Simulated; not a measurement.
# Simulated emission lines of SrIF monolayer

SrIF monolayer, with a = 4.128 Å in the plane. A PBEsol calculation by the program (a plane-wave cutoff of 420 eV and 6 × 6 × 1 k-points). Each emission line was made from the density of states around the emitting atom, broadened by 0.5 eV (Gaussian, full width), by the core hole's lifetime and by 0.08 eV more for each eV of depth, for the lifetime of the hole that is left in the band, without transition matrix elements; energies count from the valence-band top, not from the core level.

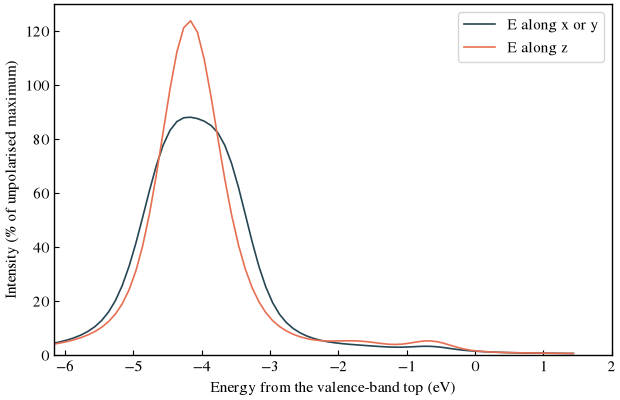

Peaks of over 60 % of a curve's maximum lie at −4.2 eV with E along x or y; −4.2 eV with E along z. The F K line shows p states of F, and light polarised along an axis picks the p orbitals that point along it. The difference between the curves is the anisotropy of these orbitals in the crystal.

The run has no spin–orbit coupling, which matters for I.

Measured cost: 30 s on 2 threads of Arm Neoverse V1, shared host (SCF, states at listed k-points, fields at the nuclei and DOS, PBEsol, SrIF, 6 atoms, k-mesh 6×6×1, cutoff 420 eV).
